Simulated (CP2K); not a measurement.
System: Ta (slab).

```
Ta
1.0
     2.98399    0.00000    0.00000
    -1.49200    2.58421    0.00000
     0.00000    0.00000   24.74567
Ta
5
Direct
  0.66667 0.33333 0.30308
  0.33333 0.66667 0.40154
  0.00000 0.00000 0.50000
  0.66667 0.33333 0.59846
  0.33333 0.66667 0.69692
```

Level of theory: Kohn-Sham DFT of a periodic cell, PBE, GTH-PBE with SR-TZVP basis in CP2K.

**What will maps of the valence pseudo-density and electron localisation function show?**

Ta–Ta (2.98 Å): ρ at the midpoint is about 0.27 e/Å³; the ELF is about 0.35 at the midpoint.

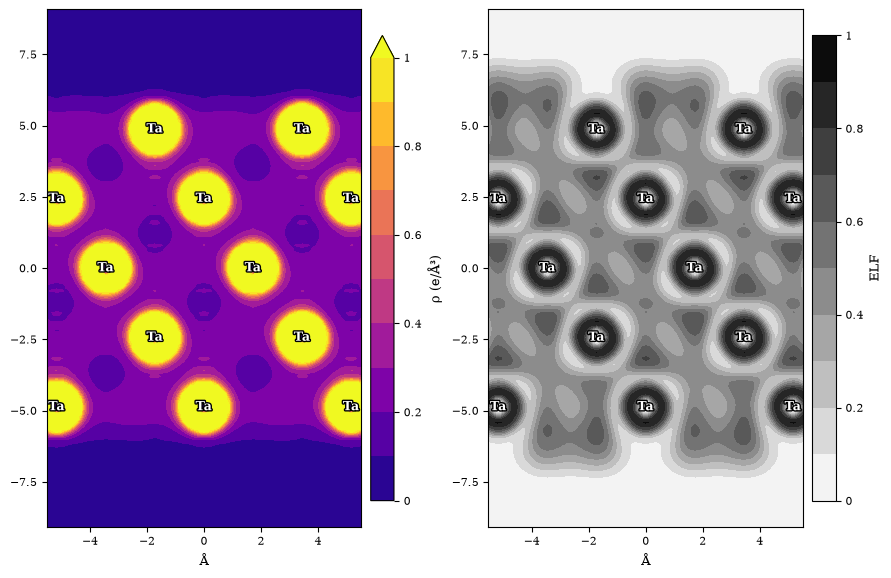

Computed valence pseudo-density and electron localisation function on the (110) plane of the calculation cell, a cut from vacuum to vacuum, in this order. 

Core electrons are replaced by pseudopotentials, and the valence fields are smoothed inside the atomic spheres.

Cost: the CP2K run behind this needed 57 s on 4 MPI ranks of Arm Neoverse V1. Command: `OMP_NUM_THREADS=1 mpirun -n 4 cp2k.psmp -i ta_workfunction.inp -o ta_workfunction.out`. The host was shared with other jobs, which can slow a run.
